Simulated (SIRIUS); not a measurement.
```cif
data_structure
_symmetry_space_group_name_H-M 'P 1'
_symmetry_Int_Tables_number 1
_cell_length_a 4.7800
_cell_length_b 4.7800
_cell_length_c 4.7800
_cell_angle_alpha 90.000
_cell_angle_beta 90.000
_cell_angle_gamma 90.000
_cell_volume 109.22
loop_
_atom_site_label
_atom_site_type_symbol
_atom_site_fract_x
_atom_site_fract_y
_atom_site_fract_z
_atom_site_occupancy
Ge1 Ge 0.50000 0.50000 0.50000 1
Ge2 Ge 0.00000 0.00000 0.00000 1
V1 V 0.00000 0.50000 0.25000 1
V2 V 0.00000 0.50000 0.75000 1
V3 V 0.50000 0.25000 0.00000 1
V4 V 0.75000 0.00000 0.50000 1
V5 V 0.50000 0.75000 0.00000 1
V6 V 0.25000 0.00000 0.50000 1
```

Space group Pm-3n; spin-polarised.

Method: SIRIUS, Kohn-Sham DFT of a periodic cell, PBEsol, all-electron FP-LAPW.

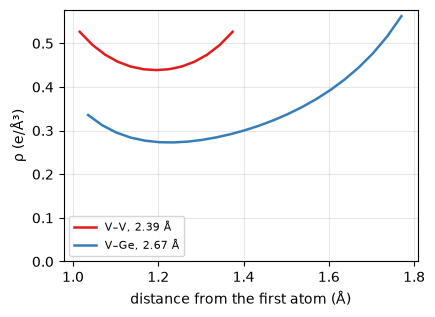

V₃Ge. Electron density along straight lines between neighbouring atoms. The curves leave out the atomic cores.

The calculation treats all electrons.

### What can be read from the curves?

V–V (2.39 Å): ρ at the midpoint is about 0.44 e/Å³.
V–Ge (2.67 Å): the density is about 0.28 e/Å³ at the midpoint.

The PBEsol single point behind this (8 atoms in its input) took 19 min of wall time on one thread of AMD EPYC 7R43 (Zen 3). The host was shared with other jobs.
